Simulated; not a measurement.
**Single-point calculation, with input and output: Ta4C**

System: Ta4C (slab, 5 atoms in the cell).
Method: DFT, PBE, plane waves, PAW, PAW set soft_1, no spin polarisation.

The structure derives from an entry of the Crystallography Open Database.

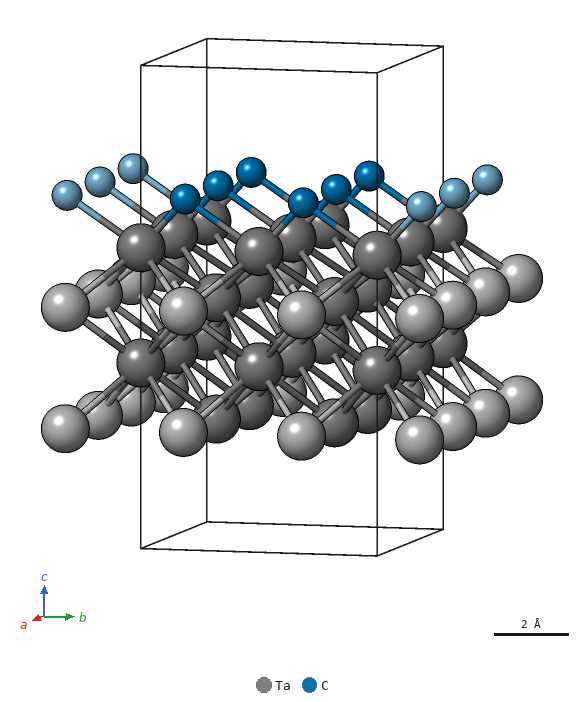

The structure as given in the input (ball-and-stick view of the 2 × 2 repeat of the cell, with the vacuum cut short, seen slightly off an axis; neighbours outside the cell are drawn fainter).

**Input file**
```yaml
crystal:
  lattice:
    - [3.3189671336, 0.0, 0.0]
    - [0.0, 3.3189671336, 0.0]
    - [0.0, 0.0, 20.2996557667]
  atoms:
    - { symbol: Ta, position: [0.5, 0.5, 0.1970476764] }
    - { symbol: Ta, position: [0.0, 0.0, 0.2787970216] }
    - { symbol: Ta, position: [0.5, 0.5, 0.3599139024] }
    - { symbol: Ta, position: [0.0, 0.0, 0.4334879304] }
    - { symbol: C, position: [0.0, 0.375, 0.5006259288] }
kpoints:
  mp_grid: { grid: [8, 8, 1] }
hamiltonian:
  xc: pbe
  pseudopotentials: { kind: paw, paw: { folder: soft_1 } }
scf:
  occupations: { method: gaussian, width: 0.1 }
  initial_density: { chi_scale: 0.1 }
  convergence: { dr2_threshold: 1.0e-05 }
  eigensolver: { kind: davidson }
output:
  forces: true
  eigenvalues: true
efield:
  axis: 3
  dipole_correction: true
  ramp_width: 0.04
```

Command:
```bash
dft run input.yaml --threads 1 --pin off --max-ram 3072MiB --backend cpu --events-out ev --progress --plain --runs-dir out
```

**Output**
```
Warning: scf.convergence.dr2_threshold = 1e-5 eV is looser than this run's default, which is 1e-7 eV or tighter. The error in the forces grows as the threshold's square root, so leave the key out unless less accurate forces are enough
Engine: dft, aarch64-unknown-linux-gnu
Pseudopotentials: kind: paw
Pseudopotential: Ta, paw, valence charge 13, recommended cutoff 420 eV (normal), [file]
Pseudopotential: C, paw, valence charge 4, recommended cutoff 420 eV (normal), [file]
Functional definition: PBE
  parameter kappa = 0.804
  parameter beta = 0.06672455060314922
  exchange = pbe_x(kappa = kappa, mu = beta*pi^2/3)
  correlation = pbe_c(beta = beta)
Crystal: 5 atoms, lattice volume = 223.612 Å³
Basis set: ecut = 420 eV, 4411 PW (Γ), exchange–correlation on 48×48×288 points (8 copies of the dense FFT grid, shifted against one another)
Bands: 34, of which v1, the nominal top of the filled ones, is band 28 counted from 1 (27 counted from 0)
Symmetry: 2 space group operations
Space group: Pm (ITA 6), of the structure as read, at distance tolerance 6.1e-5 Å
k-points: 25 of 64 (time reversal used)
Non-local potential: Ta, projectors of the file, l = 0: 3, l = 1: 2, l = 2: 2, l = 3: 1
Non-local potential: C, projectors of the file, l = 0: 2, l = 1: 2, l = 2: 1
PAW form: soft (Blöchl's): semilocal exchange-correlation on the pseudo side does not see the compensation charge
PAW one-centre angular grid: Ta, 590 points (default); XC on 64 Gauss nodes
PAW one-centre angular grid: C, 110 points (default); XC on 64 Gauss nodes
Initial density: superposition of atomic densities (chi_scale 0.1, normalization cell, long waves kept whole (reshape's long-wave potential 3.17 eV rms))
Initial wavefunctions: pseudopotential atomic-orbital guess
Functional: x = pbe(κ = 0.804, μ = 0.2195149727645171), c = pbe(β = 0.06672455060314922)
SCF iter   1: F=—  HF=-40029.256786 eV  |F-HF|=—  |Δ(HF+E_count)|=         —  Δρ=1.46e-1  dr2=1.33e3  ethr=1.00e-1  p=-1.010 e·Å  D=-8.18e-1 V/Å  ΔV_dip=16.60 eV  dr2_dipole=6.27e2  V_vac-E_F(+/−)=18.82/2.22 eV  ⟨swp⟩=4.9  Hψ=2596  notcnv=0
efield: sawtooth ramp at fractional position 0.8288 (placed from the atoms, in the widest stretch of the axis that holds none; the zero of the levels goes with the place), width 0.0400; the density the first Hamiltonian is built on has a dipole p = -1.010 e·Å; the dipole correction subtracts the counter field D = -8.18e-1 V/Å, which shifts the + side's vacuum level by +16.60 eV against the − side's; the planar-averaged density in the ramp window peaks in size at 4.9e-6 e/Å³
preconditioner: auto → LDOS  [metal: Δε(μ)=0.044 eV  Ē_g=5.104 eV  σ=0.100 eV  W_gap=0.24  n_scr=40 (ndim 8)  ℏωp=12.2 eV  f_vac=0.526  D(μ)=2.84/eV (n_scr^D=8)  β→1.0]
SCF iter   2: F=—  HF=-40353.053155 eV  |F-HF|=—  |Δ(HF+E_count)|=    3.24e2  Δρ=2.52e-1  dr2=7.19e3  ethr=1.00e-1  p=2.263 e·Å  D=1.83e0 V/Å  ΔV_dip=-37.17 eV  dr2_dipole=6.98e3  V_vac-E_F(+/−)=-12.40/24.78 eV  ⟨swp⟩=10.9  Hψ=4822  notcnv=0  recentre
SCF iter   3: F=—  HF=-39996.548389 eV  |F-HF|=—  |Δ(HF+E_count)|=    3.57e2  Δρ=9.69e-2  dr2=2.54e2  ethr=1.00e-1  p=-0.512 e·Å  D=-4.14e-1 V/Å  ΔV_dip=8.41 eV  dr2_dipole=1.11e1  V_vac-E_F(+/−)=12.11/4.03 eV  ⟨swp⟩=9.6  Hψ=3993  notcnv=0  defer=9
SCF iter   4: F=—  HF=-39991.215300 eV  |F-HF|=—  |Δ(HF+E_count)|=    5.33e0  Δρ=8.38e-2  dr2=1.77e2  ethr=1.00e-1  p=-1.096 e·Å  D=-8.87e-1 V/Å  ΔV_dip=18.00 eV  dr2_dipole=2.30e-1  V_vac-E_F(+/−)=21.29/3.67 eV  ⟨swp⟩=3.1  Hψ=1711  notcnv=0  defer=6
SCF iter   5: F=—  HF=-39983.477110 eV  |F-HF|=—  |Δ(HF+E_count)|=    7.74e0  Δρ=5.81e-2  dr2=8.53e1  ethr=1.00e-1  p=-1.188 e·Å  D=-9.62e-1 V/Å  ΔV_dip=19.52 eV  dr2_dipole=2.34e-1  V_vac-E_F(+/−)=22.50/3.32 eV  ⟨swp⟩=4.2  Hψ=1733  notcnv=0  defer=8
SCF iter   6: F=—  HF=-39979.521710 eV  |F-HF|=—  |Δ(HF+E_count)|=    3.96e0  Δρ=3.92e-2  dr2=3.75e1  ethr=1.00e-1  p=-0.982 e·Å  D=-7.95e-1 V/Å  ΔV_dip=16.13 eV  dr2_dipole=1.71e1  V_vac-E_F(+/−)=18.91/2.96 eV  ⟨swp⟩=5.3  Hψ=2306  notcnv=0  defer=1
iter 7 solved again at ethr=5.81e-3 eV; its pass at ethr=6.69e-2 eV (dr2=3.25e0 eV) is discarded
SCF iter   7: F=—  HF=-39978.542152 eV  |F-HF|=—  |Δ(HF+E_count)|=   9.80e-1  Δρ=2.16e-2  dr2=3.38e0  ethr=5.81e-3  p=-0.959 e·Å  D=-7.76e-1 V/Å  ΔV_dip=15.75 eV  dr2_dipole=5.02e-3  V_vac-E_F(+/−)=18.93/3.40 eV  ⟨swp⟩=6.1  Hψ=3639  notcnv=0  defer=4
SCF iter   8: F=—  HF=-39978.566632 eV  |F-HF|=—  |Δ(HF+E_count)|=   2.45e-2  Δρ=2.96e-2  dr2=1.56e1  ethr=5.81e-3  p=-0.579 e·Å  D=-4.69e-1 V/Å  ΔV_dip=9.52 eV  dr2_dipole=3.05e-1  V_vac-E_F(+/−)=13.70/4.30 eV  ⟨swp⟩=5.8  Hψ=2347  notcnv=0  defer=2  recentre
SCF iter   9: F=—  HF=-39977.850230 eV  |F-HF|=—  |Δ(HF+E_count)|=   7.16e-1  Δρ=2.08e-2  dr2=8.34e0  ethr=5.81e-3  p=-0.360 e·Å  D=-2.91e-1 V/Å  ΔV_dip=5.91 eV  dr2_dipole=3.55e-1  V_vac-E_F(+/−)=10.07/4.22 eV  ⟨swp⟩=2.5  Hψ=1714  notcnv=0  defer=1
SCF iter  10: F=—  HF=-39977.545126 eV  |F-HF|=—  |Δ(HF+E_count)|=   3.05e-1  Δρ=1.33e-2  dr2=3.57e0  ethr=5.81e-3  p=-0.147 e·Å  D=-1.19e-1 V/Å  ΔV_dip=2.41 eV  dr2_dipole=6.87e-1  V_vac-E_F(+/−)=6.54/4.13 eV  ⟨swp⟩=3.7  Hψ=1767  notcnv=0  defer=2
SCF iter  11: F=—  HF=-39977.437222 eV  |F-HF|=—  |Δ(HF+E_count)|=   1.08e-1  Δρ=7.09e-3  dr2=1.13e0  ethr=5.81e-3  p=-0.161 e·Å  D=-1.30e-1 V/Å  ΔV_dip=2.64 eV  dr2_dipole=2.52e-1  V_vac-E_F(+/−)=6.58/3.94 eV  ⟨swp⟩=2.2  Hψ=1705  notcnv=0  defer=1
SCF iter  12: F=—  HF=-39977.419489 eV  |F-HF|=—  |Δ(HF+E_count)|=   1.77e-2  Δρ=3.53e-3  dr2=3.42e-1  ethr=2.02e-3  p=-0.152 e·Å  D=-1.23e-1 V/Å  ΔV_dip=2.49 eV  dr2_dipole=1.26e-1  V_vac-E_F(+/−)=6.42/3.92 eV  ⟨swp⟩=4.8  Hψ=1849  notcnv=0  defer=4
SCF iter  13: F=—  HF=-39977.418732 eV  |F-HF|=—  |Δ(HF+E_count)|=   7.57e-4  Δρ=9.91e-4  dr2=6.31e-3  ethr=6.10e-4  p=-0.157 e·Å  D=-1.27e-1 V/Å  ΔV_dip=2.58 eV  dr2_dipole=7.53e-4  V_vac-E_F(+/−)=6.53/3.96 eV  ⟨swp⟩=4.6  Hψ=1923  notcnv=0  defer=4
SCF iter  14: F=—  HF=-39977.419626 eV  |F-HF|=—  |Δ(HF+E_count)|=   8.95e-4  Δρ=4.86e-4  dr2=1.76e-3  ethr=1.13e-5  p=-0.156 e·Å  D=-1.26e-1 V/Å  ΔV_dip=2.57 eV  dr2_dipole=1.75e-5  V_vac-E_F(+/−)=6.54/3.98 eV  ⟨swp⟩=5.1  Hψ=2043  notcnv=0  defer=1
SCF iter  15: F=—  HF=-39977.419548 eV  |F-HF|=—  |Δ(HF+E_count)|=   7.79e-5  Δρ=1.65e-4  dr2=1.55e-4  ethr=3.15e-6  p=-0.157 e·Å  D=-1.27e-1 V/Å  ΔV_dip=2.58 eV  dr2_dipole=4.06e-5  V_vac-E_F(+/−)=6.56/3.98 eV  ⟨swp⟩=3.6  Hψ=1762  notcnv=0  defer=1
SCF iter  16: F=-39977.419541 eV  HF=-39977.419545 eV  |F-HF|=3.27e-6  |Δ(HF+E_count)|=   3.90e-6  Δρ=3.62e-5  dr2=6.79e-6  ethr=2.77e-7  p=-0.157 e·Å  D=-1.27e-1 V/Å  ΔV_dip=2.57 eV  dr2_dipole=1.70e-7  V_vac-E_F(+/−)=6.56/3.99 eV  ⟨swp⟩=3.3  Hψ=1801  notcnv=0
the search or the solves at the SCF's close seem to have found levels that the self-consistency loop had missed (the run counts 1). By its estimate they hold under 1e-12 electrons; where the run keeps them, the occupations were computed again with them
SCF 1 converged in 16 iterations: F = -39977.419541 eV  dr2 = 6.79e-6
  Residual-converged pass: ⟨swp⟩=5.3  Hψ=2774  notcnv=0  max |occ|·‖R‖ = 6.5e-5 eV (tolerance 6.7e-5 eV)  dr2=6.38e-6  dr2_onsite=6.68e-8  max |Δocc| = 5.8e-7
  greatest PAW one-centre occupation: 0.999 electrons in one spin orbital (limit 2), on the Ta atom at site 1 (counted from 0), in its partial waves of l = 0
```

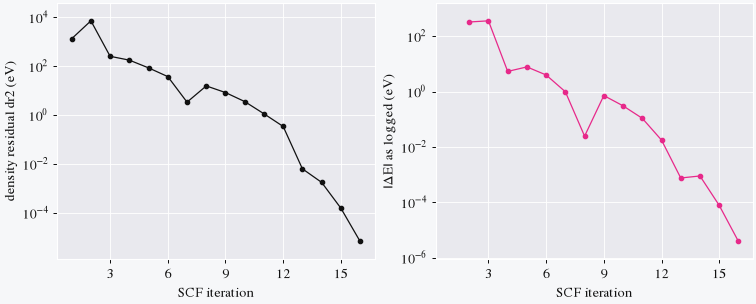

Convergence of the self-consistent field: density residual dr2 and size of the energy change against the SCF iteration. The residual falls unevenly and jumps up by a factor of two or more 2 times on the way down.

```
SCF converged after 16 iterations
Free energy (F): -39977.419541 eV
Harris-Foulkes:  -39977.419545 eV  (|F-HF|=3.27e-6)
Internal energy: -39977.394585 eV  (E = F + TS)
E sigma→0 (E₀):  -39977.407063 eV
Entropy (-TS):   -0.024956 eV (-4.991 meV/atom)
Fermi energy:    3.076449 eV
Dipole field:    D = -0.126403 V/Å  (p = -0.156203 e·Å, saw-weighted, corrected)
Work function:   Φ+ = 6.5535 eV   Φ− = 3.9875 eV
Levels:          The Fermi level and band energies are counted from a zero that moves with the ramp; work functions are not
--- Per-component energies (eV) ---
  E_band       = -1255.149300
  E_kinetic    = 1646.676560
  E_local      = -39884.231629  (includes V_loc(G=0)·N_el)
  E_nonlocal   = -17.632203
  E_hartree    = 19202.434843
  E_xc         = -1325.390182
  E_vxc        = -983.455158  (∫ρ·V_xc dr)
  E_paw        = -33317.458889  (= ΣΔE_a)
  E_vpaw       = -418.515826  (= ΣTr[D̂ρ^β])
  E_aug_tail   = 0.000379  (compensation charges beyond the density's cutoff)
  E_efield     = 0.009833  (sawtooth field / dipole correction)
  E_vefield    = -2.623454  (∫n·V_field dr)
  E_ewald      = 13718.196703
  E_smearing   = -0.024956  (= −TS)
  E_closure    = -0.000000  (closes the sum)
  Σ components = -39977.419541   (vs F -39977.419541, Δ=0.00e0)
--- Forces (eV/Å), atoms counted from 1 ---
  atom   1  Ta     0.00000000     0.01691306     1.14119196
  atom   2  Ta     0.00000000     0.13383243    -1.27728277
  atom   3  Ta     0.00000000     0.29362991    -1.33870212
  atom   4  Ta     0.00000000    -3.72353787     1.48548646
  atom   5  C      0.00000000     3.27856506    -0.00904620
  max |Σ_I F_I| component: 1.65e-3 eV/Å
--- Band table (eV; the first three rows and the last of 25) ---
  k-point 0: bands = ["-65.2788", "-64.3932", "-64.2906", "-64.0368", "-31.8230", "-31.6442", "-31.6370", "-31.1404", "-31.0773", "-31.0299", "-30.8631", "-30.7225", "-30.6879", "-30.4819", "-30.3634", "-30.3206", "-6.6430", "-4.0148", "-1.7402", "-0.8745", "-0.5821", "-0.1214", "0.4705", "1.6120", "2.6269", "2.7956", "2.9388", "3.3817", "3.4025", "3.6232", "4.0213", "4.1682", "4.8302", "4.8907"]
  k-point 1: bands = ["-65.2775", "-64.3884", "-64.2910", "-64.0385", "-31.8276", "-31.6790", "-31.6281", "-31.1692", "-31.0864", "-31.0521", "-30.8272", "-30.7240", "-30.7099", "-30.4562", "-30.3880", "-30.3407", "-6.4749", "-3.7703", "-1.6556", "-0.6723", "-0.4288", "0.0139", "0.5351", "1.6468", "2.3368", "2.4221", "2.9052", "3.0902", "3.4057", "3.6740", "4.0743", "4.3792", "4.8568", "5.0585"]
  k-point 2: bands = ["-65.2743", "-64.3760", "-64.2926", "-64.0426", "-31.8422", "-31.7579", "-31.6066", "-31.2481", "-31.1712", "-30.9807", "-30.8143", "-30.7282", "-30.7196", "-30.4575", "-30.4342", "-30.3600", "-6.1015", "-3.0891", "-1.5166", "-0.3064", "-0.1237", "0.1364", "1.1612", "1.8476", "1.9216", "2.1861", "2.3207", "2.8700", "3.1400", "3.9169", "3.9178", "4.1948", "4.7316", "5.2943"]
  k-point 24: bands = ["-65.2632", "-64.3481", "-64.2900", "-64.0415", "-31.8621", "-31.8460", "-31.7513", "-31.3775", "-31.3483", "-30.9056", "-30.8880", "-30.8705", "-30.8494", "-30.6115", "-30.3957", "-30.3659", "-5.1986", "-1.0720", "-0.9843", "0.2057", "0.7087", "1.1381", "1.1553", "1.4575", "1.5283", "2.2255", "2.4326", "2.5247", "3.5886", "4.1299", "5.1191", "5.1405", "5.4630", "6.7108"]
```

**Results in brief**

```tsv
quantity	value
outcome	converged
electrons treated	56
free energy	−39977.4195 eV
Fermi energy	3.076 eV
gap on the k-point mesh	none (metallic)
largest force (length of the vector)	4.009 eV/Å
hardware	1 thread of Arm Neoverse V1, 24 GiB of memory available, shared host
wall time	37 s
peak memory	0.38 GiB
```

**Notes**

Settings chosen away from the usual ones: scf.initial_density.chi_scale set to 0.1; scf.convergence.dr2_threshold set to 1e-05; scf.eigensolver.kind set to davidson; basis.ecutwfc removed. These settings are looser than, or depart from, a standard set-up, so the numbers are not reference values for this system. Notes on the run: the SCF threshold is loose for the printed forces. Spin–orbit coupling is left out, which matters for Ta.
